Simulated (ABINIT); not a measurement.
Related calculations, starting from PbI2 (P-3m1).

It takes space group P-3m1 (No. 164, trigonal). Conventional cell: a = 4.555 Å, b = 4.555 Å, c = 6.977 Å, α = 90.00°, β = 90.00°, γ = 120.00°. Nearest to Pb lie 6 I at 3.21 Å. Nearest to I lie 3 Pb at 3.21 Å. Farther neighbours and most contacts between anions are not listed.

```xyz
3
Lattice="4.5550 0.0000 0.0000 -2.2775 3.9447 0.0000 0.0000 0.0000 6.9770" Properties=species:S:1:pos:R:3 pbc="T T T"
Pb    0.0000    0.0000    0.0000
I     0.0000    2.6298    1.8489
I     2.2775    1.3149    5.1281
```

The cell and positions come from the Crystallography Open Database and are kept as given unless a step says otherwise. Spin-orbit coupling is left out unless a run names it.

Binding of the lowest exciton below the direct gap on several meshes. The term is the screened Coulomb energy of one cell of the mesh. Program: ABINIT 10.8.3.

```tsv
run	mesh cell's Coulomb term (eV)	binding (eV)
12×12×6	0.1409	0.143
9×9×6	0.1707	0.174
6×6×4	0.256	0.250
3×3×2	0.512	0.416
```

Q: Fit the values against the mesh cell's Coulomb term by a straight line and predict the withheld run, 3×3×4 (mesh cell's Coulomb term = 0.4064). How good is the prediction?

Least squares: the means are x = 0.2699 and y = 0.246 eV; Σ(x − x̄)(y − ȳ) = 0.06147 and Σ(x − x̄)² = 0.0853, so the slope is 0.7207.

binding: 0.051 +0.7207 x eV, with an r.m.s. residual of 0.009 eV. It predicts 0.344 eV; the run gave 0.251 eV, a miss of −0.093 eV, 34 % of the range of the series. The form is too simple for this series.

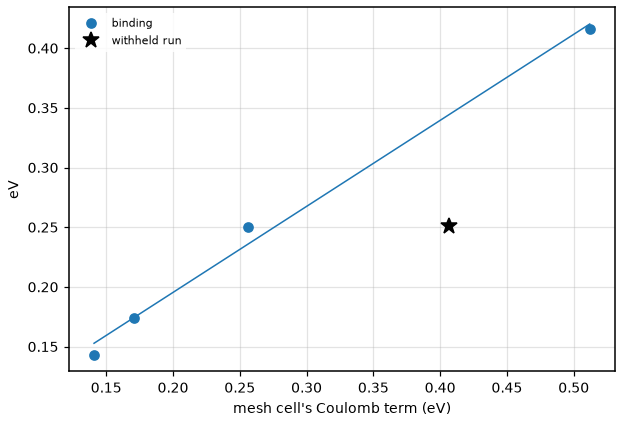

The fit and the withheld run.

The binding follows the mesh's own term while the mesh is too coarse to resolve the exciton, and levels off only beyond that, so no converged binding can be read from this line.

Limits: not at the basis limit; no spin-orbit coupling; coarse k mesh.

Measured cost of this study's runs, whether or not they are used above (ABINIT, PBE, PbI2, 3 atoms, cutoff 34 Ha), all on 4 MPI ranks of Arm Neoverse V1, shared host:

| run | k-mesh | bands | empty bands | screening cutoff | wall time |
| --- | --- | --- | --- | --- | --- |
| SCF | 3×3×4 | – | – | – | 51 s |
| states at fixed density | 3×3×2 | 352 | – | – | 6.2 min |
| BSE | 3×3×2 | 37 | 1 | 3 Ha | 4.9 s |
| states at fixed density | 3×3×4 | 48 | – | – | 28 s |
| BSE | 3×3×4 | 37 | 1 | 3 Ha | 6.5 s |
| states at fixed density | 6×6×4 | 48 | – | – | 54 s |
| BSE | 6×6×4 | 37 | 1 | 3 Ha | 14 s |
| states at fixed density | 9×9×6 | 48 | – | – | 2.2 min |
| BSE | 9×9×6 | 37 | 1 | 3 Ha | 59 s |
| states at fixed density | 12×12×6 | 48 | – | – | 3.5 min |
| BSE | 12×12×6 | 37 | 1 | 3 Ha | 2.6 min |

Each time is that of one step. Some steps read the files of earlier runs, which need not all be listed here.

[Paths, hosts, dates, memory and timing lines, banners, echoed tables and standing remarks are left out of the program output.]

[Logs are printed without paths, hosts, clocks, repeated set-up lines and the standing remarks that a program may print on its own settings, such as how far it seeks lower states.]

[Runs of the session that timed out or met a known fault of the program may be left out.]

[Hosts, paths, dates, database ids (printed as entryN), source tags and the programs' standing remarks are cut or masked in the printed files.]

[G0W0 gaps are taken among the corrected bands and points alone; a level outside them can change the order at an edge.]

[Where the unnamed code stands beside ABINIT at settings called matched, ABINIT's density can come from a denser mesh and the files from another edition; pairs whose starting gaps differed by over 0.03 eV were left out, so agreement reads better than it is.]
